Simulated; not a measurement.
Consider EuFe2As2, space group I4/mmm.

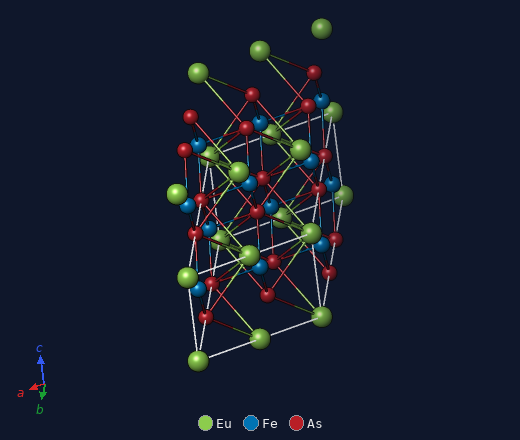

The structure (europium green, iron blue, arsenic red). Bonds to atoms that aren't drawn are left out. 1×1×2 cells are drawn. Some periodic images of atoms are drawn too.

Symmetry: I4/mmm, No. 139, tetragonal system. The conventional cell has a = 3.906 Å, b = 3.906 Å, c = 12.125 Å, α = 90.00°, β = 90.00°, γ = 90.00°. Nearest to Eu lie 8 As at 3.23 Å and 8 Fe at 3.61 Å. Nearest to Fe lie 4 As at 2.38 Å and 4 Fe at 2.76 Å and 4 Eu at 3.61 Å. As has 4 Fe at 2.38 Å and 4 Eu at 3.23 Å nearest. Farther neighbours are not listed.

```
Eu Fe As
1.0
    -3.90620    3.90620   12.12470
     0.00000    0.00000   12.12470
     0.00000    3.90620    0.00000
Eu Fe As
2 4 4
Cartesian
  0.0000 0.0000 0.0000
  -1.9531 1.9531 6.0624
  -1.9531 3.9062 15.1559
  0.0000 1.9531 9.0935
  0.0000 1.9531 3.0312
  -1.9531 3.9062 9.0935
  0.0000 0.0000 4.3952
  -1.9531 1.9531 10.4576
  0.0000 0.0000 7.7295
  -1.9531 1.9531 13.7918
```

Level of theory: LDA with U = 6 eV on Eu f; plane-wave spin-polarised DFT, collinear, default PAW files, self-consistent single point. Settings: cutoff 420 eV, 7×14×14 k-mesh, Fermi-Dirac occupations, smearing width 0.1 eV, search for lower states off, initial order antiferro q=(1/2,1/2,1/2) +-+--+, supercell matrix ([2, 0, 0], [1, 1, 0], [1, 0, 1]), start orbitals atoms, PAW set soft 2, starting moments 7 -7 2.8 -2.8 -2.8 2.8 0 0 0 0 μB. Functional: LDA with U = 6 eV on Eu f. The cell is a database entry; whether it is the phase that this substance takes at low temperature was not checked, so the results belong to this structure alone. The program's own search for lower states was off in the run that this rests on. The 4f shell is half filled, so it carries no orbital moment to first order.

Question: What does the calculation give for the site moment?

By Hund's rule a half-filled 4f shell holds seven parallel spins, so Eu carries about 7 μB. Opposed moments of equal size cancel, so the cell has no net moment. Symmetry leaves 3 kinds of site among the 10 atoms, and equivalent atoms carry values of equal size. Of the site moment by atom, the largest in size is 6.93 μB, on Eu1.

Site moment by atom:

| atom | site moment (μB) |
| --- | --- |
| Eu1 | 6.93 |
| Eu2 | -6.93 |
| Fe3 | 1.08 |
| Fe4 | -1.08 |
| Fe5 | -1.08 |
| Fe6 | 1.08 |
| As7 | 0.01 |
| As8 | -0.01 |
| As9 | 0.01 |
| As10 | -0.01 |

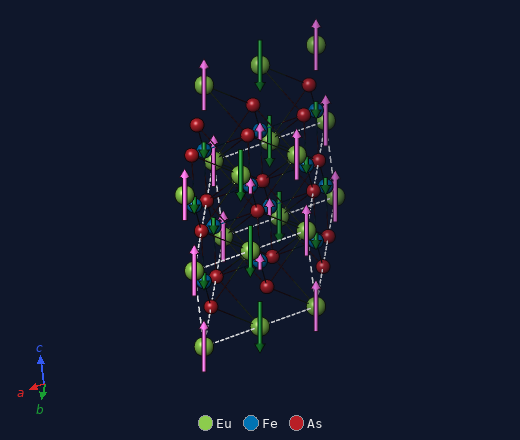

Site moment as arrows, the longest 6.93 μB. Up and down stand for the sign. Arrows give size and sign along the axis of quantisation, drawn up and down the page. Each arrow also spans its atom, so small moments look longer than they are. The two directions have two colours.

The run (SCF, LDA+U, spin-polarised, EuFe2As2, 10 atoms, k-mesh 7×14×14, cutoff 420 eV) took 4.3 min on 4 threads of Arm Neoverse V1, shared host.

[Logs and program files are shortened in this print: banners, set-up blocks, solver, clock and traceback lines can be left out without a mark of their own.]

[Logs are printed without paths, hosts, clocks, repeated set-up lines and the standing remarks that a program may print on its own settings, such as how far it seeks lower states.]

[Hosts, paths, dates, database ids (printed as entryN), source tags and the programs' standing remarks are cut or masked in the printed files.]

[Where a cell is said to come from a database of computed structures, the database is the Materials Project.]
